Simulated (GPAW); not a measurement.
# The Ru L₃ absorption edge of BaRu₂P₂, by direction of the field

BaRu₂P₂, tetragonal, space group I4/mmm (No. 139); a = 4.037 Å and c = 12.309 Å. Nearest to the absorbing atom are four P at 2.31 Å and four Ru at 2.85 Å. The Ru L₃ edge was computed with LDA in GPAW, from dipole transitions into the empty bands. One of the 10 atoms of the repeated cell carries a core hole, and the excited electron sits in the lowest empty state. Each line is drawn as a Gaussian of 2 eV full width that widens to 3.5 eV at 25 eV.

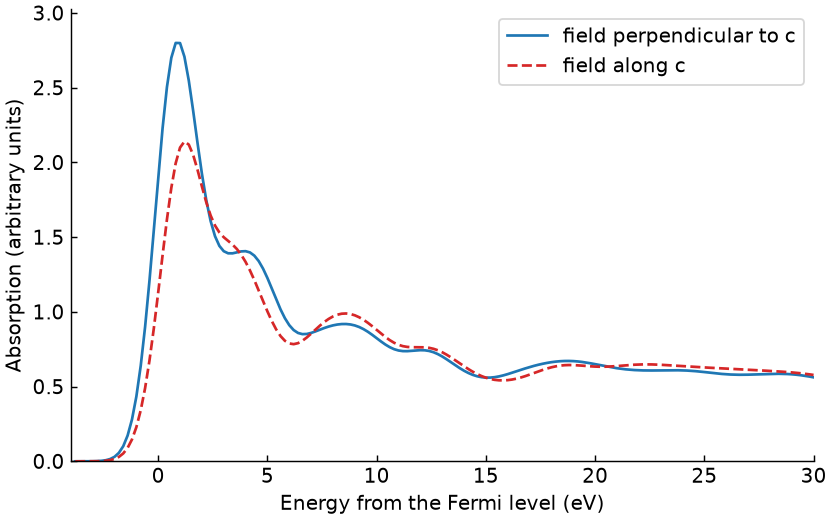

The highest maximum belongs to the field perpendicular to c, at 0.9 eV; the curve for the field along c peaks at 1.2 eV with 76 % of that height. The curves are means over the equivalent atoms of the cell. Only the L₃ part is shown: the L₂ edge isn't added. With holes 5.7 Å apart the shape may not be converged with the size of the cell. The structure is taken as given: this run doesn't tell whether it is the form that the compound takes at room conditions.

Run times and hardware (GPAW, LDA, BaP2Ru2, cutoff 430 eV), all on 4 MPI ranks of Intel Xeon Platinum 8488C (Sapphire Rapids), shared host:

| run | atoms | k-mesh | spectrum's k-mesh | empty bands | core hole | wall time |
| --- | --- | --- | --- | --- | --- | --- |
| SCF | 5 | 9×9×9 | – | – | – | 53 s |
| core-level spectrum | 10 | 4×4×4 | 4×4×4 | 142 | XCH | 2.1 min |
